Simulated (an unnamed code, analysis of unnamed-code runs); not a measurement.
## The vacancy V_Mg in MgS (Fm-3m) at charge 0

One charge state (0) of a vacancy in MgS (Fm-3m), run in a cell of 54 host atoms with 1 Mg taken out.

Method: plane-wave PAW DFT, PBEsol; relaxation and single points of a defect supercell, in the unnamed code.

## 1. Starting point

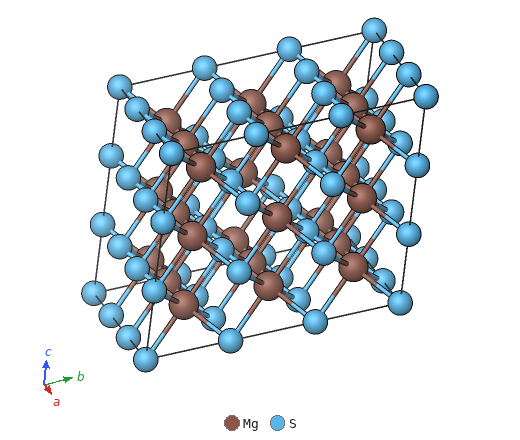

The starting structure, seen slightly off an axis (magnesium brown, sulfur blue). Bonds to atoms that aren't drawn are left out. Some periodic images of atoms are drawn too.

The cell holds 53 atoms: 26 Mg and 27 S. Cell: a = 10.992 Å, b = 10.992 Å, c = 10.992 Å, α = 60.0°, β = 60.0°, γ = 60.0°. It derives from MgS (space group Fm-3m). Nearest the centre at fractional (0.667, 0.667, 0.333): S28 at 2.59 Å, S32 at 2.59 Å, S44 at 2.59 Å, S46 at 2.59 Å, S34 at 2.59 Å, S50 at 2.59 Å, Mg49 at 3.66 Å, Mg47 at 3.66 Å.

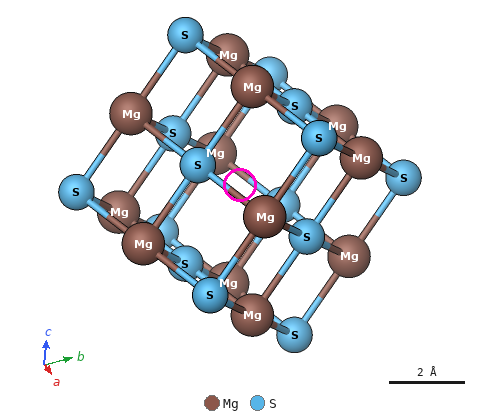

The atoms within 5 Å of the centre. A ring marks the centre wherever it is empty.

Structure file:

```xyz
53
Lattice="0.0000 7.7729 7.7729 7.7729 0.0000 7.7729 7.7729 7.7729 0.0000" Properties=species:S:1:pos:R:3 pbc="T T T"
Mg    0.0000    0.0000    0.0000
S     2.5910    2.5910    2.5910
Mg    2.5910    2.5910    0.0000
S     5.1819    5.1819    2.5910
Mg    5.1819    5.1819    0.0000
S     7.7729    7.7729    2.5910
Mg    2.5910    0.0000    2.5910
S     5.1819    2.5910    5.1819
Mg    5.1819    2.5910    2.5910
S     7.7729    5.1819    5.1819
Mg    7.7729    5.1819    2.5910
S    10.3638    7.7729    5.1819
Mg    5.1819    0.0000    5.1819
S     7.7729    2.5910    7.7729
Mg    7.7729    2.5910    5.1819
S    10.3638    5.1819    7.7729
Mg   10.3638    5.1819    5.1819
S    12.9548    7.7729    7.7729
Mg    0.0000    2.5910    2.5910
S     2.5910    5.1819    5.1819
Mg    2.5910    5.1819    2.5910
S     5.1819    7.7729    5.1819
Mg    5.1819    7.7729    2.5910
S     7.7729   10.3638    5.1819
Mg    2.5910    2.5910    5.1819
S     5.1819    5.1819    7.7729
Mg    5.1819    5.1819    5.1819
S     7.7729    7.7729    7.7729
Mg    7.7729    7.7729    5.1819
S    10.3638   10.3638    7.7729
Mg    5.1819    2.5910    7.7729
S     7.7729    5.1819   10.3638
Mg    7.7729    5.1819    7.7729
S    10.3638    7.7729   10.3638
Mg   10.3638    7.7729    7.7729
S    12.9548   10.3638   10.3638
Mg    0.0000    5.1819    5.1819
S     2.5910    7.7729    7.7729
Mg    2.5910    7.7729    5.1819
S     5.1819   10.3638    7.7729
Mg    5.1819   10.3638    5.1819
S     7.7729   12.9548    7.7729
Mg    2.5910    5.1819    7.7729
S     5.1819    7.7729   10.3638
Mg    5.1819    7.7729    7.7729
S     7.7729   10.3638   10.3638
Mg    7.7729   10.3638    7.7729
S    10.3638   12.9548   10.3638
Mg    5.1819    5.1819   10.3638
S     7.7729    7.7729   12.9548
S    10.3638   10.3638   12.9548
Mg   10.3638   10.3638   10.3638
S    12.9548   12.9548   12.9548
```

Screening for the image-charge correction: ε∞ = 5.53, ε0 = 14.81, from a response run on this crystal (DFPT, PBEsol) at that run's own cell.

The cell's shortest repeat is 11.0 Å.

## 2. Relaxing the atoms, PBEsol

Random displacements of about 0.05 Å break the site symmetry at the start, so that the relaxation can reach a distorted minimum if there is one. Forces are taken at the zone centre alone.

Contents of q0.relax_smeared/input.yaml:

```yaml
crystal:
  lattice:
    - [0.0, 2.59095128, 2.59095128]
    - [2.59095128, 0.0, 2.59095128]
    - [2.59095128, 2.59095128, 0.0]
  atoms:
    - { symbol: Mg, position: [0.0, 0.0, 0.0] }
    - { symbol: S, position: [0.5, 0.5, 0.5] }
  supercell: [3, 3, 3]
  defects: [{ vacancy: 50 }]
basis:
  ecutwfc: 420
  xc_grid: 2
hamiltonian:
  xc: pbesol
kpoints:
  mp_grid: { grid: [1, 1, 1] }
scf:
  occupations: { method: fermi_dirac, width: 0.01 }
  max_iter: 100
output:
  forces: true
  charged_corrections: { epsilon: 5.53, static_epsilon: 14.81 }
relax:
  f_tol: 0.01
  max_steps: 80
  random_displacement: { amplitude: 0.05, seed: 6246 }
checkpoint:
  write: "../q0.relax_smeared.run"
  compress: false
  write_wavefunctions: true
  write_every: 100000
```

Command:

```console
dft run input.yaml --threads 4 --pin off --max-ram 7536MiB --backend cpu --events-out ev --progress --plain --runs-dir out
```

Numbers of over 12 decimals in the logs are rounded to 6 here.

Output:

```text
[... repeated set-up lines and file paths are left out, and long positions are rounded to six places ...]
Engine: dft, aarch64-unknown-linux-gnu
Pseudopotentials: kind: paw
Pseudopotential: Mg, paw, valence charge 10, recommended cutoff 420 eV (normal), Mg.paw
Pseudopotential: S, paw, valence charge 6, recommended cutoff 420 eV (normal), S.paw
Functional definition: PBEsol
  exchange = pbesol_x
  correlation = pbesol_c
Crystal: 53 atoms, lattice volume = 939.229 Å³
Basis set: ecut = 420 eV, 18197 PW (Γ), exchange–correlation on 150×150×150 points (8 copies of the dense FFT grid, shifted against one another)
Bands: 264, of which v1, the nominal top of the filled ones, is band 211 counted from 1 (210 counted from 0)
Symmetry: 1 space group operations
k-points: 1
Non-local potential: Mg, projectors of the file, l = 0: 3, l = 1: 2, l = 2: 1
Non-local potential: S, projectors of the file, l = 0: 2, l = 1: 2, l = 2: 2
PAW form: soft (Blöchl's): semilocal exchange-correlation on the pseudo side does not see the compensation charge
PAW frozen core: Mg, regenerated for the run's functional, and the local potential with it (the file was generated under x = pbe(κ = 0.804, μ = 0.219515), c = pbe(β = 0.066725))
PAW frozen core: S, regenerated for the run's functional, and the local potential with it (the file was generated under x = pbe(κ = 0.804, μ = 0.219515), c = pbe(β = 0.066725))
PAW one-centre angular grid: Mg, 110 points (default); XC on 64 Gauss nodes
PAW one-centre angular grid: S, 110 points (default); XC on 64 Gauss nodes
Initial density: superposition of atomic densities (neutral atoms: chi_scale 0, normalization atom), corrected by the library's trained network
Initial wavefunctions: pseudopotential atomic-orbital guess
Functional: x = pbesol(κ = 0.804, μ = 0.123457), c = pbesol(β = 0.046)
SCF iter   1: F=—  HF=-73673.772852 eV  |F-HF|=—  |Δ(HF+E_count)|=         —  Δρ=8.43e-3  dr2=2.40e0  ethr=1.77e-3  ⟨swp⟩=6.0  Hψ=1130  notcnv=0  defer=19
preconditioner: auto → Kerker (q_TF=auto, 2.388 Å⁻¹)  [metal: Δε(μ)=0.017 eV  Ē_g=9.963 eV  σ=0.010 eV  W_gap=0.41  n_scr=180 (ndim 8)  ℏωp=17.7 eV  f_vac=0.003  D(μ)=93.51/eV (n_scr^D=1242)]
SCF iter   2: F=—  HF=-73673.649361 eV  |F-HF|=—  |Δ(HF+E_count)|=   1.23e-1  Δρ=4.20e-3  dr2=5.40e-1  ethr=5.68e-4  ⟨swp⟩=1.0  Hψ=304  notcnv=0  defer=20
SCF iter   3: F=—  HF=-73673.601941 eV  |F-HF|=—  |Δ(HF+E_count)|=   4.74e-2  Δρ=1.92e-3  dr2=2.73e-1  ethr=1.28e-4  ⟨swp⟩=2.0  Hψ=220  notcnv=0  defer=45
SCF iter   4: F=—  HF=-73673.564243 eV  |F-HF|=—  |Δ(HF+E_count)|=   3.77e-2  Δρ=1.72e-3  dr2=1.27e-1  ethr=6.48e-5  ⟨swp⟩=3.0  Hψ=271  notcnv=0  defer=45
SCF iter   5: F=—  HF=-73673.543307 eV  |F-HF|=—  |Δ(HF+E_count)|=   2.09e-2  Δρ=1.16e-3  dr2=2.60e-2  ethr=3.00e-5  ⟨swp⟩=3.0  Hψ=280  notcnv=0  defer=45
SCF iter   6: F=—  HF=-73673.539692 eV  |F-HF|=—  |Δ(HF+E_count)|=   3.62e-3  Δρ=7.15e-4  dr2=7.68e-3  ethr=6.16e-6  ⟨swp⟩=2.0  Hψ=316  notcnv=0  defer=45
SCF iter   7: F=—  HF=-73673.539195 eV  |F-HF|=—  |Δ(HF+E_count)|=   4.97e-4  Δρ=3.82e-4  dr2=1.67e-3  ethr=1.82e-6  ⟨swp⟩=2.0  Hψ=220  notcnv=0  defer=45
SCF iter   8: F=—  HF=-73673.539015 eV  |F-HF|=—  |Δ(HF+E_count)|=   1.80e-4  Δρ=1.09e-4  dr2=1.99e-4  ethr=3.97e-7  ⟨swp⟩=2.0  Hψ=299  notcnv=0  defer=45
SCF iter   9: F=—  HF=-73673.539020 eV  |F-HF|=—  |Δ(HF+E_count)|=   4.93e-6  Δρ=4.54e-5  dr2=3.98e-5  ethr=4.71e-8  ⟨swp⟩=2.0  Hψ=301  notcnv=0  defer=45
SCF iter  10: F=—  HF=-73673.539023 eV  |F-HF|=—  |Δ(HF+E_count)|=   3.64e-6  Δρ=2.18e-5  dr2=1.03e-5  ethr=9.44e-9  ⟨swp⟩=2.0  Hψ=263  notcnv=0  defer=45
SCF iter  11: F=-73673.539024 eV  HF=-73673.539024 eV  |F-HF|=7.34e-7  |Δ(HF+E_count)|=   8.49e-7  Δρ=1.06e-5  dr2=1.84e-6  ethr=5.92e-10  ⟨swp⟩=3.0  Hψ=695  notcnv=0
SCF 1 converged in 11 iterations: F = -73673.539024 eV  dr2 = 1.84e-6
  greatest PAW one-centre occupation: 1.000 electrons in one spin orbital (limit 2), on the Mg atom at site 6 (counted from 0), in its partial waves of l = 0
relax step   1: F+E_penalty+E_count = -73673.53902359 eV  Δ(F+E_penalty+E_count) = +0.000e0 eV  max|allowed force component| = 6.303e-1 eV/Å  Δτ_max = 0.0000 Å  (11 SCF iters, dr2 threshold 2.50e-6 eV, accepted)
[... the SCF cycles and remarks between the steps are left out from here to the last step ...]
relax step   2: F+E_penalty+E_count = -73674.01019454 eV  Δ(F+E_penalty+E_count) = -4.712e-1 eV  max|allowed force component| = 2.337e-1 eV/Å  Δτ_max = 0.1313 Å  (6 SCF iters, dr2 threshold 2.48e-5 eV, accepted)
relax step   3: F+E_penalty+E_count = -73674.09780231 eV  Δ(F+E_penalty+E_count) = -8.761e-2 eV  max|allowed force component| = 3.450e-2 eV/Å  Δτ_max = 0.0499 Å  (6 SCF iters, dr2 threshold 3.41e-6 eV, accepted)
SCF iter   1: F=—  HF=-73674.098890 eV  |F-HF|=—  |Δ(HF+E_count)|=         —  Δρ=3.18e-4  dr2=8.33e-4  ethr=3.22e-6  ⟨swp⟩=6.0  Hψ=633  notcnv=0  defer=45
SCF iter   2: F=—  HF=-73674.098746 eV  |F-HF|=—  |Δ(HF+E_count)|=   1.45e-4  Δρ=1.68e-4  dr2=1.95e-4  ethr=1.97e-7  ⟨swp⟩=2.0  Hψ=305  notcnv=0  defer=45
SCF iter   3: F=—  HF=-73674.098717 eV  |F-HF|=—  |Δ(HF+E_count)|=   2.90e-5  Δρ=6.84e-5  dr2=4.16e-5  ethr=4.61e-8  ⟨swp⟩=2.0  Hψ=345  notcnv=0  defer=45
SCF iter   4: F=—  HF=-73674.098746 eV  |F-HF|=—  |Δ(HF+E_count)|=   2.98e-5  Δρ=1.64e-5  dr2=2.40e-6  ethr=9.87e-9  ⟨swp⟩=2.0  Hψ=220  notcnv=0  defer=45
SCF iter   5: F=—  HF=-73674.098747 eV  |F-HF|=—  |Δ(HF+E_count)|=   2.28e-7  Δρ=5.93e-6  dr2=3.07e-7  ethr=5.68e-10  ⟨swp⟩=2.0  Hψ=301  notcnv=0  defer=45
SCF iter   6: F=-73674.098747 eV  HF=-73674.098747 eV  |F-HF|=7.52e-9  |Δ(HF+E_count)|=   4.47e-9  Δρ=1.86e-6  dr2=3.21e-8  ethr=2.37e-11  ⟨swp⟩=4.0  Hψ=692  notcnv=0
SCF 4 converged in 6 iterations: F = -73674.098747 eV  dr2 = 3.21e-8
relax step   4: F+E_penalty+E_count = -73674.09874671 eV  Δ(F+E_penalty+E_count) = -9.444e-4 eV  max|allowed force component| = 2.140e-3 eV/Å  Δτ_max = 0.0087 Å  (6 SCF iters, accepted)
NSCF: frozen V_eff on 1 k-points
the band table was solved once a step of the walk had ended and its energy, with any forces and stress, was formed, with the checks that follow a solve (1078 applications of the Hamiltonian). They found nothing against the state; [...]
SCF converged after 6 iterations
Free energy (F): -73674.098747 eV
Harris-Foulkes:  -73674.098747 eV  (|F-HF|=7.52e-9)
Internal energy: -73674.060556 eV  (E = F + TS)
E sigma→0 (E₀):  -73674.079651 eV
Entropy (-TS):   -0.038191 eV (-0.721 meV/atom)
Fermi energy:    6.385400 eV
--- Per-component energies (eV) ---
  E_band       = -8627.328105
  E_kinetic    = 4942.535183
  E_local      = -44126.474661  (includes V_loc(G=0)·N_el)
  E_nonlocal   = 3255.573905
  E_hartree    = 15764.848026
  E_xc         = -3385.258044
  E_vxc        = -3384.711746  (∫ρ·V_xc dr)
  E_paw        = -23092.600574  (= ΣΔE_a)
  E_vpaw       = -843.944656  (= ΣTr[D̂ρ^β])
  E_aug_tail   = -0.000056  (compensation charges beyond the density's cutoff)
  E_ewald      = -27035.887386
  E_core_change = 3.203050  (= ΣΔE_core)
  E_smearing   = -0.038191  (= −TS)
  E_closure    = -0.000000  (closes the sum)
  Σ components = -73674.098747   (vs F -73674.098747, Δ=0.00e0)
--- Forces (eV/Å), atoms counted from 1 ---
  atom   1  Mg     0.00083705     0.00004551    -0.00031804
  atom   2  S     -0.00045688    -0.00071702     0.00000399
  [... 25 atoms left out ...]
  atom  28  S      0.00002377    -0.00049584     0.00122460
  [... 3 atoms left out ...]
  atom  32  S     -0.00040217     0.00105466    -0.00038761
  [... 1 atom left out ...]
  atom  34  S     -0.00063347     0.00016944    -0.00020215
  [... 9 atoms left out ...]
  atom  44  S      0.00049638    -0.00019798     0.00061182
  atom  45  Mg    -0.00022953     0.00008328     0.00056324
  atom  46  S     -0.00008067    -0.00214045     0.00012453
  atom  47  Mg     0.00033143     0.00050763    -0.00115631
  [... 1 atom left out ...]
  atom  49  Mg     0.00015962     0.00000541    -0.00020468
  atom  50  S     -0.00040364     0.00026208    -0.00106242
  [... 1 atom left out ...]
  atom  52  Mg     0.00006619     0.00057662     0.00012271
  [... 1 atom left out ...]
  max |Σ_I F_I| component: 2.81e-5 eV/Å
--- Band table (eV) ---
  k-point 0: bands = ["-68.2331", "-68.2329", "-68.2329", "-68.2328", [... 256 left out ...] "13.8813", "13.9311", "13.9311", "13.9312"]
--- Relaxed structure (4 steps of the walk, 4 accepted, 0 SCFs on fresh bases) ---
  F+E_penalty+E_count = -73674.09874671 eV   max|allowed force component| = 2.140e-3 eV/Å
  atoms:
    - { symbol: Mg, position: [0.000139, 1.6077995042308182e-6, 0.000222] }
    - { symbol: S, position: [0.166858, 0.166757, 0.168580] }
    [... 25 atoms left out ...]
    - { symbol: S, position: [0.493408, 0.493280, 0.506976] }
    [... 3 atoms left out ...]
    - { symbol: S, position: [0.493398, 0.840226, 0.160051] }
    [... 1 atom left out ...]
    - { symbol: S, position: [0.493404, 0.840184, 0.506945] }
    [... 9 atoms left out ...]
    - { symbol: S, position: [0.840272, 0.493304, 0.160110] }
    - { symbol: Mg, position: [0.666840, 0.339024, 0.333527] }
    - { symbol: S, position: [0.840339, 0.493285, 0.506985] }
    - { symbol: Mg, position: [0.666894, 0.339063, 0.661168] }
    [... 1 atom left out ...]
    - { symbol: Mg, position: [0.666856, 0.666756, 0.005813] }
    - { symbol: S, position: [0.840314, 0.840191, 0.160050] }
    [... 1 atom left out ...]
    - { symbol: Mg, position: [0.666840, 0.666756, 0.661203] }
    [... 1 atom left out ...]
```

Run time: 17 s. Hardware: 4 threads of Arm Neoverse V2, shared host; peak memory 1.1 GiB; 65 s of CPU time.

The steps of the relaxation:

```
step  energy less that of the first step (eV)  largest force component (eV/Å)
   1                                   0.0000                          0.6303
   2                                  -0.4712                          0.2337
   3                                  -0.5588                          0.0345
   4                                  -0.5597                          0.0021
```

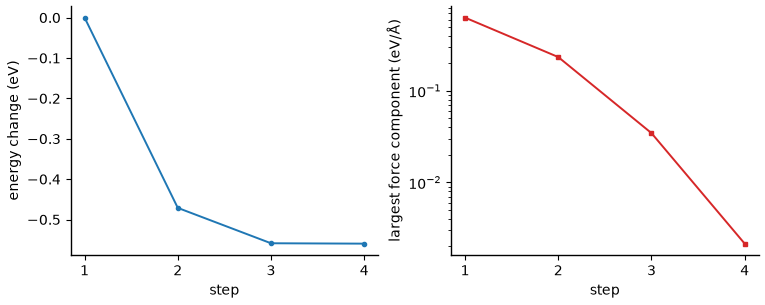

Energy and largest force along the relaxation.

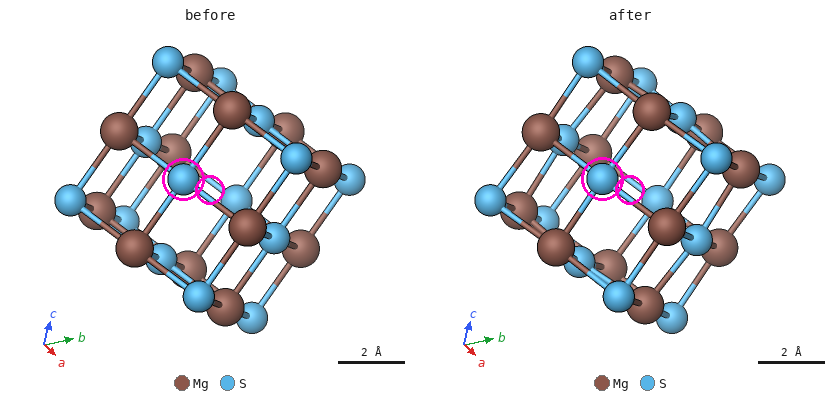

Before and after: the atoms that start within 5 Å of the centre. S46, which moves most, is ringed if it is among them. A ring with no atom in it marks the empty centre.

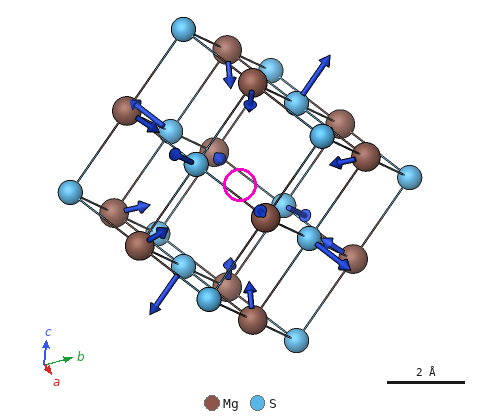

Displacements in the relaxation from the typed sites near the centre, exaggerated, the mean shift taken out; the longest in the cell stands for 0.11 Å. A ring marks the centre wherever it is empty.

The atoms that moved most (Å, from the sites as typed, ahead of the random displacement, the mean shift of all atoms taken out):

```
atom      dx      dy      dz  length
 S46   0.000   0.106   0.000   0.106
 S28   0.000   0.000  -0.106   0.106
 S32   0.000  -0.106   0.000   0.106
 S50   0.000   0.000   0.105   0.105
 S34   0.105   0.000   0.000   0.105
 S44  -0.105   0.000   0.000   0.105
Mg39  -0.044   0.000  -0.044   0.062
Mg47   0.000  -0.044   0.044   0.062
```

The largest force component ends at 0.0021 eV/Å, within the tolerance of 0.01 eV/Å. The energy fell by 0.56 eV, counted from the randomly displaced start.

The atoms nearest to the centre after the run:

```
atom  distance (Å)
 S32         2.694
 S44         2.694
 S28         2.694
 S34         2.698
 S50         2.699
 S46         2.700
Mg33         3.599
Mg49         3.599
Mg45         3.600
Mg37         3.602
Mg21         3.602
Mg35         3.602
Mg47         3.602
Mg13         3.603
 Mg9         3.603
Mg39         3.605
```

(Continued in part 2 of 2.)

[Logs are printed without paths, hosts, clocks, repeated set-up lines and the standing remarks that a program may print on its own settings, such as how far it seeks lower states.]

[Hosts, paths, dates, database ids (printed as entryN), source tags and the programs' standing remarks are cut or masked in the printed files.]

[A defect's name tells the site on which it was built; relaxed atoms can leave that site.]

[For some hosts the program warned that the k-mesh of the response run may be too coarse for force constants and the static dielectric constant; such warnings are not shown here.]
